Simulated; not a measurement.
# Phonon branches of Li₂S

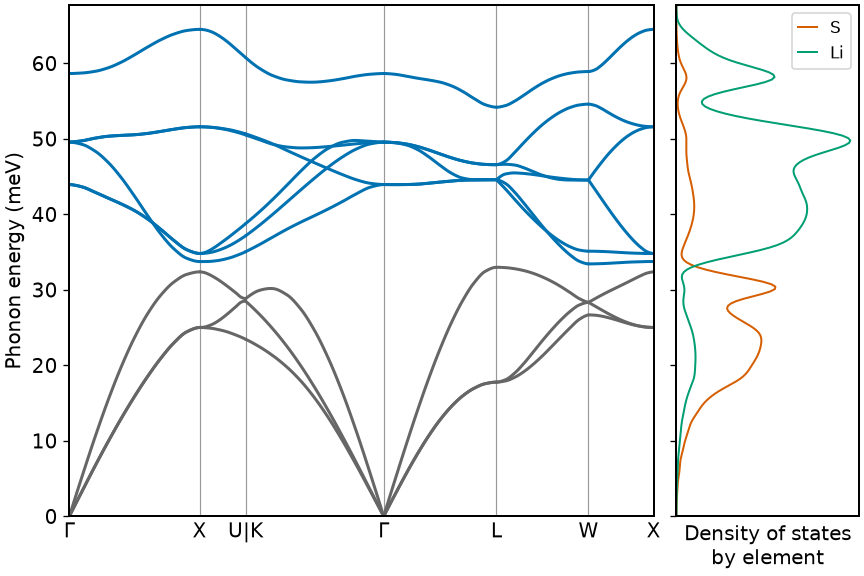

Li₂S, cubic, space group Fm3̄m (No. 225), with a = 5.567 Å. Frequencies computed with LDA by linear response on a 4 × 4 × 4 mesh of wavevectors (a plane-wave cutoff of 420 eV and 8 × 8 × 8 k-points), at the computed lattice constants. Acoustic and optical branches have colours of their own. The density of states is smoothed a little.

The top of the dispersion is 64.5 meV, reached at X. In the lowest 30 % of the frequency range S has 76 % of the density of states, in the highest quarter Li has 94 %. Half of the modes lie below 40.4 meV, and the density of states is highest near 49.8 meV. At 300 K the thermal energy kT corresponds to 25.9 meV; the harmonic heat capacity then reaches 82 % of the classical 3R per mole of atoms. The zero-point energy comes to 58 meV per atom. The LO–TO splitting is included. It puts the highest mode at Γ, approached from X, at 58.7 meV; without it all modes there would lie at 49.6 meV or below.

```
point                                     frequencies (meV)
    Γ                  0.0 (3×), 44.0 (2×), 49.6 (3×), 58.7
    X     25.0 (2×), 32.4, 33.7, 34.8 (2×), 51.6 (2×), 64.5
 U, K  23.5, 28.5, 28.8, 35.1, 37.2, 38.8, 50.5, 50.7, 60.8
    L           17.8 (2×), 33.0, 44.6 (3×), 46.6 (2×), 54.2
    W    26.7, 28.3 (2×), 33.4, 35.1, 44.5 (2×), 54.6, 58.9
```

Measured cost: 53 s on 4 threads of Arm Neoverse V1, shared host (DFPT phonons, LDA, Li2S, 3 atoms, k-mesh 8×8×8, cutoff 420 eV, q-mesh 4×4×4).
